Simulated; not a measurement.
# C7H7+: geometry at several levels

Aim: geometry at several levels, for C7H7+, with the cost of each level. Charge +1.

Computed with an electronic-structure code (the levels named in each step, unless a step's input says otherwise).

**Experimental background.**

Tropylium is a planar seven-membered ring of D₇h symmetry with six delocalised π electrons, so its seven equivalent C–H bonds give only one infrared-active C–H stretching fundamental.

In the N₂-tagged ion that asymmetric stretch lies at 3042 cm⁻¹, in a single-molecule tagging spectrum averaged over eight ions [2]. For a single untagged ion, held beside ⁸⁸Sr⁺ with helium buffer gas at about 8 K, recoil spectroscopy used 3035 cm⁻¹ as the on-resonance excitation, with a source linewidth of about 6 cm⁻¹ [1]. The 7 cm⁻¹ difference is therefore no measure of the tag's effect. Harmonic calculations should place this stretch higher by roughly 100 cm⁻¹ or more, because they omit anharmonicity.

The tagged ion also shows unassigned bands at 3065 and 3077 cm⁻¹, which earlier tagging work had reported as one band at 3074 cm⁻¹, and weak ones at 2952 and 3140 cm⁻¹ [2]. These are probably overtones or combinations, and are not suitable for comparison with harmonic fundamentals.

The ring modes come from threshold photoelectron spectroscopy of tropyl radicals. A progression spaced by about 1530 cm⁻¹ is assigned to the in-plane C–C stretch ν₁₆⁺ (e₃′), and a weaker band 970 cm⁻¹ above the origin, its maximum uncertain, to ring breathing, ν₂⁺ (a₁′) [3]. The latter is a coarse value, converted from a spacing of 0.12 eV, and looks high: Raman spectra of tropylium salts put ring breathing roughly 100 cm⁻¹ lower.

For mass-selected cations in solid neon, an ultraviolet absorption begins at 275.1 nm, a value quoted from earlier work [3]. This is the start of a vibronic progression, not a vertical excitation energy.

Sources

[1] "Non-destructive inelastic recoil spectroscopy of a single molecular ion: a versatile tool toward precision action spectroscopy" (2023, arXiv:2307.11977)
[2] "Single molecule infrared spectroscopy in the gas phase" (2023, doi:10.1038/s41586-023-06351-7)
[3] "Photoionisation of the tropyl radical" (2013, doi:10.3762/bjoc.9.77)

The runs below aren't set against these values.

## Step 1: The system as given

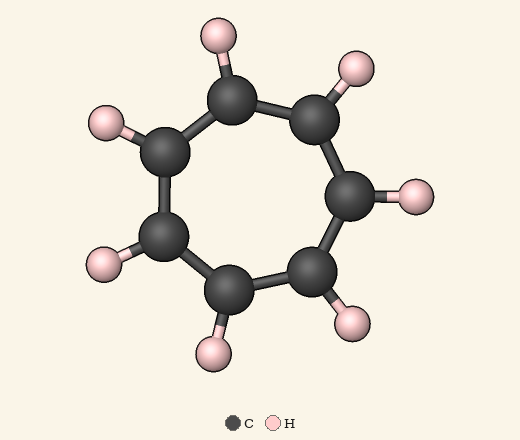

The starting structure, seen from a chosen angle (carbon dark grey, hydrogen pink).

Structure file:

```xyz
14

C    -1.2736   -0.9725    0.0422
C    -1.5552    0.3884   -0.0144
C    -0.6658    1.4569   -0.0605
C     0.7250    1.4284   -0.0608
C     1.5698    0.3240   -0.0156
C     1.2324   -1.0242    0.0416
C    -0.0331   -1.6012    0.0673
H    -2.1348   -1.6302    0.0712
H    -2.6067    0.6512   -0.0246
H    -1.1158    2.4422   -0.1018
H     1.2153    2.3942   -0.1023
H     2.6313    0.5433   -0.0257
H     2.0658   -1.7167    0.0701
H    -0.0553   -2.6840    0.1133
```

## Step 2: A rough first relaxation, PBE-D4/def2-SVP

This run stands in another session on the same molecule. It ended at:

```xyz
14

C    -1.2879   -0.9835    0.0428
C    -1.5726    0.3928   -0.0148
C    -0.6732    1.4733   -0.0612
C     0.7331    1.4443   -0.0617
C     1.5874    0.3277   -0.0156
C     1.2462   -1.0357    0.0422
C    -0.0334   -1.6192    0.0682
H    -2.1641   -1.6526    0.0721
H    -2.6426    0.6602   -0.0249
H    -1.1312    2.4758   -0.1032
H     1.2320    2.4271   -0.1036
H     2.6675    0.5508   -0.0262
H     2.0942   -1.7403    0.0710
H    -0.0560   -2.7209    0.1147
```

## Step 3: Relaxation, HF/STO-3G

Input file input.yaml:

```yaml
crystal:
  periodic: [false, false, false]
  atoms:
    - { symbol: C, position_ang: [-1.28787278, -0.98346157, 0.04284212] }
    - { symbol: C, position_ang: [-1.57260809, 0.39283541, -0.01478064] }
    - { symbol: C, position_ang: [-0.67316372, 1.47329925, -0.06124729] }
    - { symbol: C, position_ang: [0.73314635, 1.44432336, -0.06167146] }
    - { symbol: C, position_ang: [1.58735018, 0.32773241, -0.01562769] }
    - { symbol: C, position_ang: [1.24622362, -1.03566138, 0.04222206] }
    - { symbol: C, position_ang: [-0.03336829, -1.61920451, 0.06824265] }
    - { symbol: H, position_ang: [-2.16414758, -1.65263361, 0.07207507] }
    - { symbol: H, position_ang: [-2.64262686, 0.66015293, -0.02485364] }
    - { symbol: H, position_ang: [-1.13116789, 2.47578352, -0.10316025] }
    - { symbol: H, position_ang: [1.23204942, 2.42709013, -0.10364657] }
    - { symbol: H, position_ang: [2.66746222, 0.55076286, -0.02618173] }
    - { symbol: H, position_ang: [2.09423249, -1.74032668, 0.07097353] }
    - { symbol: H, position_ang: [-0.05603906, -2.72094211, 0.11470384] }
total_charge: 1
basis:
  gaussian: { orbitals: STO-3G }
hamiltonian:
  xc: hf
relax:
  f_tol: 0.004
  max_steps: 150
```

Run with:

```console
$ dft run input.yaml --threads 4 --pin off --max-ram 10240MiB --backend cpu --events-out ev --progress --plain --runs-dir out
```

Output, shortened:

```text
Warning: RAYON_NUM_THREADS=4 ignored (pool sized by the plan → 4); use --threads N
[...]
Functional definition: HF
[...]
670 factors; integrals over basis functions are off by at most 1.2e-5 eV
[...]
mean field -7229.15673858 eV, -265.6666100445 hartree, gradient 7.2e-5 eV, S^2 0.000000; 0 other end points of the search recorded, 0 dependent functions left out
[...]
reference -7229.15673858 eV, -265.6666100445 hartree; 24, 24 occupied and 18, 18 virtual orbitals, 670 factors
relax step   1: F+E_penalty+E_count = -7229.15673858 eV  Δ(F+E_penalty+E_count) = +0.000e0 eV  max|allowed force component| = 6.223e-1 eV/Å  Δτ_max = 0.0000 Å  (22 SCF iters, accepted)
[...]
relax step   3: F+E_penalty+E_count = -7229.20549332 eV  Δ(F+E_penalty+E_count) = -4.991e-5 eV  max|allowed force component| = 1.073e-2 eV/Å  Δτ_max = 0.0012 Å  (23 SCF iters, accepted)
[...]
relax step   4: F+E_penalty+E_count = -7229.20549871 eV  Δ(F+E_penalty+E_count) = -5.392e-6 eV  max|allowed force component| = 7.082e-5 eV/Å  Δτ_max = 0.0006 Å  (23 SCF iters, accepted)
670 factors; integrals over basis functions are off by at most 1.3e-5 eV
[...]
mean field -7229.20549871 eV, -265.6684019461 hartree, gradient 1.4e-5 eV, S^2 0.000000; 1 other end points of the search recorded, 0 dependent functions left out
[...]
reference -7229.20549871 eV, -265.6684019461 hartree; 24, 24 occupied and 18, 18 virtual orbitals, 670 factors
Total energy: -7229.20549871 eV, -265.6684019461 hartree
Atom 0 at    -1.279473    -0.977047     0.042601 Å, force     0.000059     0.000021     0.000002 eV/Å
Atom 1 at    -1.562352     0.390267    -0.014698 Å, force     0.000059     0.000002    -0.000012 eV/Å
Atom 2 at    -0.668775     1.463691    -0.060934 Å, force     0.000018    -0.000068    -0.000071 eV/Å
Atom 3 at     0.728373     1.434911    -0.061282 Å, force    -0.000023    -0.000054    -0.000010 eV/Å
Atom 4 at     1.577013     0.325602    -0.015489 Å, force    -0.000058    -0.000014     0.000004 eV/Å
Atom 5 at     1.238102    -1.028907     0.041954 Å, force    -0.000039     0.000046     0.000018 eV/Å
Atom 6 at    -0.033154    -1.608641     0.067807 Å, force    -0.000016     0.000060     0.000018 eV/Å
Atom 7 at    -2.144788    -1.637839     0.071420 Å, force     0.000032     0.000025    -0.000014 eV/Å
Atom 8 at    -2.618985     0.654226    -0.024642 Å, force     0.000041    -0.000010     0.000016 eV/Å
Atom 9 at    -1.121059     2.453633    -0.102159 Å, force     0.000017    -0.000031     0.000050 eV/Å
Atom 10 at     1.221018     2.405390    -0.102731 Å, force    -0.000022    -0.000035     0.000016 eV/Å
Atom 11 at     2.643614     0.545828    -0.025957 Å, force    -0.000040    -0.000010    -0.000013 eV/Å
Atom 12 at     2.075488    -1.724770     0.070332 Å, force    -0.000033     0.000025    -0.000002 eV/Å
Atom 13 at    -0.055553    -2.696594     0.113669 Å, force     0.000004     0.000042    -0.000003 eV/Å
Dipole moment:     0.000000    -0.000000    -0.000002 e Å
```

Wall time 2.5 s (4 threads of Arm Neoverse V1, shared host); peak memory 0.096 GiB.

Relaxation path:

| step | energy from step 1 (eV) | largest force component (eV/Å) |
| --- | --- | --- |
| 1 | 0.0000 | 0.6223 |
| 2 | -0.0487 | 0.0132 |
| 3 | -0.0488 | 0.0107 |
| 4 | -0.0488 | 0.0001 |

Step 1 is the start.

Before: Bond lengths: C1–C2 1.407 Å, C2–C3 1.407 Å, C3–C4 1.407 Å, C4–C5 1.407 Å, C5–C6 1.407 Å, C1–C7 1.407 Å, C6–C7 1.407 Å, C1–H8 1.103 Å, C2–H9 1.103 Å, C3–H10 1.103 Å, C4–H11 1.103 Å, C5–H12 1.103 Å, C6–H13 1.103 Å, C7–H14 1.103 Å. Angles (14 of 21 angles, heavy atoms first): C1–C2–C3 128.6°, C2–C1–C7 128.6°, C2–C3–C4 128.6°, C3–C4–C5 128.6°, C4–C5–C6 128.6°, C5–C6–C7 128.6°, C1–C7–C6 128.6°, C1–C2–H9 115.7°, C3–C2–H9 115.7°, C2–C1–H8 115.7°, C7–C1–H8 115.7°, C2–C3–H10 115.7°, C4–C3–H10 115.7°, C3–C4–H11 115.7°.

After: Bond lengths: C1–C2 1.397 Å, C2–C3 1.397 Å, C3–C4 1.397 Å, C4–C5 1.397 Å, C5–C6 1.397 Å, C1–C7 1.397 Å, C6–C7 1.397 Å, C1–H8 1.089 Å, C2–H9 1.089 Å, C3–H10 1.089 Å, C4–H11 1.089 Å, C5–H12 1.089 Å, C6–H13 1.089 Å, C7–H14 1.089 Å. Angles (14 of 21 angles, heavy atoms first): C1–C2–C3 128.6°, C2–C1–C7 128.6°, C2–C3–C4 128.6°, C3–C4–C5 128.6°, C4–C5–C6 128.6°, C5–C6–C7 128.6°, C1–C7–C6 128.6°, C1–C2–H9 115.7°, C3–C2–H9 115.7°, C2–C1–H8 115.7°, C7–C1–H8 115.7°, C2–C3–H10 115.7°, C4–C3–H10 115.7°, C3–C4–H11 115.7°.

## Step 4: Relaxation, HF/6-31G*

Edit input.yaml of step 3 so:

```diff
@@ -19,3 +19,3 @@
 basis:
-  gaussian: { orbitals: STO-3G }
+  gaussian: { orbitals: "6-31G*" }
 hamiltonian:
```

Run with:

```console
$ dft run input.yaml --threads 4 --pin off --max-ram 10240MiB --backend cpu --events-out ev --progress --plain --runs-dir out
```

Output, shortened:

```text
Warning: RAYON_NUM_THREADS=4 ignored (pool sized by the plan → 4); use --threads N
[...]
[... 1 set-up line as earlier in the session ...]
[...]
1400 factors; integrals over basis functions are off by at most 4.7e-4 eV
[...]
mean field -7316.90280573 eV, -268.8912185357 hartree, gradient 1.2e-5 eV, S^2 0.000000; 0 other end points of the search recorded, 0 dependent functions left out
[...]
reference -7316.90280573 eV, -268.8912185357 hartree; 24, 24 occupied and 95, 95 virtual orbitals, 1400 factors
relax step   1: F+E_penalty+E_count = -7316.90280573 eV  Δ(F+E_penalty+E_count) = +0.000e0 eV  max|allowed force component| = 1.037e0 eV/Å  Δτ_max = 0.0000 Å  (34 SCF iters, accepted)
[...]
relax step   4: F+E_penalty+E_count = -7317.06983042 eV  Δ(F+E_penalty+E_count) = +4.931e-6 eV  max|allowed force component| = 1.429e-2 eV/Å  Δτ_max = 0.0020 Å  (26 SCF iters, rejected (line search))
[...]
Atom 4 at     1.567110     0.323557    -0.015402 Å, force     0.000005    -0.000004     0.000132 eV/Å
Atom 5 at     1.230326    -1.022444     0.041702 Å, force     0.000028    -0.000028    -0.000087 eV/Å
Atom 6 at    -0.032947    -1.598537     0.067392 Å, force    -0.000016    -0.000030    -0.000082 eV/Å
Atom 7 at    -2.125465    -1.623083     0.070779 Å, force    -0.000053    -0.000046    -0.000117 eV/Å
Atom 8 at    -2.595388     0.648329    -0.024465 Å, force    -0.000054     0.000019     0.000115 eV/Å
Atom 9 at    -1.110959     2.431528    -0.101168 Å, force    -0.000029     0.000068    -0.000051 eV/Å
Atom 10 at     1.210016     2.383716    -0.101852 Å, force     0.000025     0.000060     0.000110 eV/Å
Atom 11 at     2.619796     0.540910    -0.025721 Å, force     0.000071     0.000012    -0.000117 eV/Å
Atom 12 at     2.056787    -1.709229     0.069706 Å, force     0.000047    -0.000034     0.000058 eV/Å
Atom 13 at    -0.055053    -2.672296     0.112650 Å, force     0.000005    -0.000059     0.000061 eV/Å
Dipole moment:    -0.000000     0.000000    -0.000004 e Å
```

Run time: 9.5 s. Hardware: 4 threads of Arm Neoverse V1, shared host; peak memory 0.28 GiB.

Step by step:

```
step  energy from step 1 (eV)  largest force component (eV/Å)
   1                   0.0000                          1.0366
   2                  -0.1614                          0.2134
   3                  -0.1670                          0.0092
   4                  -0.1670                          0.0143
   5                  -0.1670                          0.0002
```

Step 1 is the start. Step 4 was tried and not accepted.

Before: Bond lengths: C1–C2 1.407 Å, C2–C3 1.407 Å, C3–C4 1.407 Å, C4–C5 1.407 Å, C5–C6 1.407 Å, C1–C7 1.407 Å, C6–C7 1.407 Å, C1–H8 1.103 Å, C2–H9 1.103 Å, C3–H10 1.103 Å, C4–H11 1.103 Å, C5–H12 1.103 Å, C6–H13 1.103 Å, C7–H14 1.103 Å. Angles (14 of 21 angles, heavy atoms first): C1–C2–C3 128.6°, C2–C1–C7 128.6°, C2–C3–C4 128.6°, C3–C4–C5 128.6°, C4–C5–C6 128.6°, C5–C6–C7 128.6°, C1–C7–C6 128.6°, C1–C2–H9 115.7°, C3–C2–H9 115.7°, C2–C1–H8 115.7°, C7–C1–H8 115.7°, C2–C3–H10 115.7°, C4–C3–H10 115.7°, C3–C4–H11 115.7°.

After: Bond lengths: C1–C2 1.389 Å, C2–C3 1.389 Å, C3–C4 1.389 Å, C4–C5 1.389 Å, C5–C6 1.389 Å, C1–C7 1.389 Å, C6–C7 1.389 Å, C1–H8 1.075 Å, C2–H9 1.075 Å, C3–H10 1.075 Å, C4–H11 1.075 Å, C5–H12 1.075 Å, C6–H13 1.075 Å, C7–H14 1.075 Å. Angles (14 of 21 angles, heavy atoms first): C1–C2–C3 128.6°, C2–C1–C7 128.6°, C2–C3–C4 128.6°, C3–C4–C5 128.6°, C4–C5–C6 128.6°, C5–C6–C7 128.6°, C1–C7–C6 128.6°, C1–C2–H9 115.7°, C3–C2–H9 115.7°, C2–C1–H8 115.7°, C7–C1–H8 115.7°, C2–C3–H10 115.7°, C4–C3–H10 115.7°, C3–C4–H11 115.7°.

## Step 5: Relaxation, LDA/def2-SVP

Edit input.yaml of step 4 so:

```diff
@@ -19,5 +19,5 @@
 basis:
-  gaussian: { orbitals: "6-31G*" }
+  gaussian: { orbitals: def2-SVP }
 hamiltonian:
-  xc: hf
+  xc: lda
 relax:
```

Run with:

```console
$ dft run input.yaml --threads 4 --pin off --max-ram 10240MiB --backend cpu --events-out ev --progress --plain --runs-dir out
```

Output, shortened:

```text
Warning: RAYON_NUM_THREADS=4 ignored (pool sized by the plan → 4); use --threads N
[...]
Functional definition: SPW92
[...]
1512 factors; their error is unknown
[...]
mean field -7291.24013173 eV, -267.9481326608 hartree, gradient 1.8e-5 eV, S^2 0.000000; 0 other end points of the search recorded, 0 dependent functions left out
[...]
reference -7291.24016793 eV, -267.9481339913 hartree; 24, 24 occupied and 109, 109 virtual orbitals, 1512 factors
relax step   1: F+E_penalty+E_count = -7291.24013173 eV  Δ(F+E_penalty+E_count) = +0.000e0 eV  max|allowed force component| = 5.320e-1 eV/Å  Δτ_max = 0.0000 Å  (29 SCF iters, accepted)
[...]
relax step   3: F+E_penalty+E_count = -7291.25892654 eV  Δ(F+E_penalty+E_count) = -1.121e-3 eV  max|allowed force component| = 4.977e-3 eV/Å  Δτ_max = 0.0029 Å  (32 SCF iters, accepted)
[...]
Atom 4 at     1.575917     0.325374    -0.015478 Å, force     0.000158     0.000028     0.000022 eV/Å
Atom 5 at     1.237252    -1.028198     0.041924 Å, force     0.000117    -0.000102     0.000017 eV/Å
Atom 6 at    -0.033122    -1.607534     0.067759 Å, force    -0.000003    -0.000161     0.000021 eV/Å
Atom 7 at    -2.157529    -1.647569     0.071855 Å, force     0.000161     0.000126    -0.000043 eV/Å
Atom 8 at    -2.634542     0.658119    -0.024803 Å, force     0.000200    -0.000055     0.000048 eV/Å
Atom 9 at    -1.127715     2.468213    -0.102751 Å, force     0.000083    -0.000175     0.000014 eV/Å
Atom 10 at     1.228270     2.419668    -0.103355 Å, force    -0.000096    -0.000174     0.000052 eV/Å
Atom 11 at     2.659308     0.549071    -0.026101 Å, force    -0.000193    -0.000042    -0.000034 eV/Å
Atom 12 at     2.087823    -1.735012     0.070747 Å, force    -0.000156     0.000125    -0.000002 eV/Å
Atom 13 at    -0.055877    -2.712614     0.114342 Å, force     0.000004     0.000206    -0.000005 eV/Å
Dipole moment:    -0.000007    -0.000005    -0.000002 e Å
```

Wall time 6.8 s (4 threads of Arm Neoverse V1, shared host); peak memory 0.17 GiB.

Step by step:

```csv
step,energy from step 1 (eV),largest force component (eV/Å)
1,0.0000,0.5320
2,-0.0177,0.1327
3,-0.0188,0.0050
4,-0.0188,0.0002
```

Step 1 is the start.

Before: Bond lengths: C1–C2 1.407 Å, C2–C3 1.407 Å, C3–C4 1.407 Å, C4–C5 1.407 Å, C5–C6 1.407 Å, C1–C7 1.407 Å, C6–C7 1.407 Å, C1–H8 1.103 Å, C2–H9 1.103 Å, C3–H10 1.103 Å, C4–H11 1.103 Å, C5–H12 1.103 Å, C6–H13 1.103 Å, C7–H14 1.103 Å. Angles (14 of 21 angles, heavy atoms first): C1–C2–C3 128.6°, C2–C1–C7 128.6°, C2–C3–C4 128.6°, C3–C4–C5 128.6°, C4–C5–C6 128.6°, C5–C6–C7 128.6°, C1–C7–C6 128.6°, C1–C2–H9 115.7°, C3–C2–H9 115.7°, C2–C1–H8 115.7°, C7–C1–H8 115.7°, C2–C3–H10 115.7°, C4–C3–H10 115.7°, C3–C4–H11 115.7°.

After: Bond lengths: C1–C2 1.396 Å, C2–C3 1.396 Å, C3–C4 1.396 Å, C4–C5 1.396 Å, C5–C6 1.396 Å, C1–C7 1.396 Å, C6–C7 1.396 Å, C1–H8 1.106 Å, C2–H9 1.106 Å, C3–H10 1.106 Å, C4–H11 1.106 Å, C5–H12 1.106 Å, C6–H13 1.106 Å, C7–H14 1.106 Å. Angles (14 of 21 angles, heavy atoms first): C1–C2–C3 128.6°, C2–C1–C7 128.6°, C2–C3–C4 128.6°, C3–C4–C5 128.6°, C4–C5–C6 128.6°, C5–C6–C7 128.6°, C1–C7–C6 128.6°, C1–C2–H9 115.7°, C3–C2–H9 115.7°, C2–C1–H8 115.7°, C7–C1–H8 115.7°, C2–C3–H10 115.7°, C4–C3–H10 115.7°, C3–C4–H11 115.7°.

## Step 6: Relaxation, PBE-D4/def2-SVP

Edit input.yaml of step 5 so:

```diff
@@ -21,3 +21,4 @@
 hamiltonian:
-  xc: lda
+  xc: pbe
+  dispersion: d4
 relax:
```

Run with:

```console
$ dft run input.yaml --threads 4 --pin off --max-ram 10240MiB --backend cpu --events-out ev --progress --plain --runs-dir out
```

Output, shortened:

```text
Warning: RAYON_NUM_THREADS=4 ignored (pool sized by the plan → 4); use --threads N
[...]
Functional definition: PBE
[...]
1512 factors; their error is unknown
[...]
mean field -7350.26414597 eV, -270.1172251763 hartree, gradient 2.4e-5 eV, S^2 0.000000; 0 other end points of the search recorded, 0 dependent functions left out
[...]
reference -7350.26418460 eV, -270.1172265961 hartree; 24, 24 occupied and 109, 109 virtual orbitals, 1512 factors
relax step   1: F+E_penalty+E_count = -7350.59383908 eV  Δ(F+E_penalty+E_count) = +0.000e0 eV  max|allowed force component| = 9.364e-3 eV/Å  Δτ_max = 0.0000 Å  (29 SCF iters, accepted)
[...]
relax step   2: F+E_penalty+E_count = -7350.59384853 eV  Δ(F+E_penalty+E_count) = -9.452e-6 eV  max|allowed force component| = 2.508e-3 eV/Å  Δτ_max = 0.0004 Å  (32 SCF iters, accepted)
1512 factors; their error is unknown
[...]
Atom 4 at     1.587283     0.327722    -0.015554 Å, force     0.001518     0.000349    -0.000975 eV/Å
Atom 5 at     1.246173    -1.035612     0.042262 Å, force     0.001294    -0.000938     0.000254 eV/Å
Atom 6 at    -0.033363    -1.619131     0.068285 Å, force     0.000043    -0.001648     0.000237 eV/Å
Atom 7 at    -2.163928    -1.652463     0.071969 Å, force     0.001989     0.001576     0.000383 eV/Å
Atom 8 at    -2.642361     0.660076    -0.024885 Å, force     0.002430    -0.000658     0.000052 eV/Å
Atom 9 at    -1.131057     2.475543    -0.102873 Å, force     0.001019    -0.002337    -0.000918 eV/Å
Atom 10 at     1.231918     2.426846    -0.103676 Å, force    -0.001169    -0.002204     0.000140 eV/Å
Atom 11 at     2.667197     0.550698    -0.026276 Å, force    -0.002438    -0.000517     0.000469 eV/Å
Atom 12 at     2.094019    -1.740154     0.070998 Å, force    -0.001956     0.001569    -0.000091 eV/Å
Atom 13 at    -0.056040    -2.720664     0.114717 Å, force     0.000005     0.002508    -0.000112 eV/Å
Dipole moment:    -0.000003    -0.000003     0.000006 e Å
```

Run time: 6.8 s. Hardware: 4 threads of Arm Neoverse V1, shared host; peak memory 0.18 GiB.

Relaxation path:

| step | E - E(step 1) (eV) | largest force component (eV/Å) |
| --- | --- | --- |
| 1 | 0.0000 | 0.0094 |
| 2 | 0.0000 | 0.0025 |

Step 1 is the start.

Before: Bond lengths: C1–C2 1.407 Å, C2–C3 1.407 Å, C3–C4 1.407 Å, C4–C5 1.407 Å, C5–C6 1.407 Å, C1–C7 1.407 Å, C6–C7 1.407 Å, C1–H8 1.103 Å, C2–H9 1.103 Å, C3–H10 1.103 Å, C4–H11 1.103 Å, C5–H12 1.103 Å, C6–H13 1.103 Å, C7–H14 1.103 Å. Angles (14 of 21 angles, heavy atoms first): C1–C2–C3 128.6°, C2–C1–C7 128.6°, C2–C3–C4 128.6°, C3–C4–C5 128.6°, C4–C5–C6 128.6°, C5–C6–C7 128.6°, C1–C7–C6 128.6°, C1–C2–H9 115.7°, C3–C2–H9 115.7°, C2–C1–H8 115.7°, C7–C1–H8 115.7°, C2–C3–H10 115.7°, C4–C3–H10 115.7°, C3–C4–H11 115.7°.

After: Bond lengths: C1–C2 1.407 Å, C2–C3 1.407 Å, C3–C4 1.407 Å, C4–C5 1.407 Å, C5–C6 1.407 Å, C1–C7 1.407 Å, C6–C7 1.407 Å, C1–H8 1.103 Å, C2–H9 1.103 Å, C3–H10 1.103 Å, C4–H11 1.103 Å, C5–H12 1.103 Å, C6–H13 1.103 Å, C7–H14 1.103 Å. Angles (14 of 21 angles, heavy atoms first): C1–C2–C3 128.6°, C2–C1–C7 128.6°, C2–C3–C4 128.6°, C3–C4–C5 128.6°, C4–C5–C6 128.6°, C5–C6–C7 128.6°, C1–C7–C6 128.6°, C1–C2–H9 115.7°, C3–C2–H9 115.7°, C2–C1–H8 115.7°, C7–C1–H8 115.7°, C2–C3–H10 115.7°, C4–C3–H10 115.7°, C3–C4–H11 115.7°.

## Step 7: Geometries side by side

```
          level  C1–C2 (Å)  C1–C7 (Å)  C2–C3 (Å)  rotational constants (MHz)  CPU time
      HF/STO-3G     1.3974     1.3974     1.3974        3753.9, 3753.9, 1877     7.1 s
      HF/6-31G*     1.3887     1.3887     1.3887      3805.5, 3805.5, 1902.8      29 s
   LDA/def2-SVP     1.3965     1.3965     1.3965      3749.6, 3749.5, 1874.8      21 s
PBE-D4/def2-SVP     1.4066     1.4066     1.4066        3702.1, 3702.1, 1851      21 s
```

Constants are for the commonest isotopes at the equilibrium geometry; times are CPU times of the relaxations.

## Step 8: Summary of results

| quantity | value |
| --- | --- |
| C1–C2 at PBE-D4/def2-SVP | 1.407 Å |
| C1–C7 at PBE-D4/def2-SVP | 1.407 Å |
| C2–C3 at PBE-D4/def2-SVP | 1.407 Å |

In words: The C–C distance spreads over 0.018 Å, from HF/6-31G* (shortest) to PBE-D4/def2-SVP.
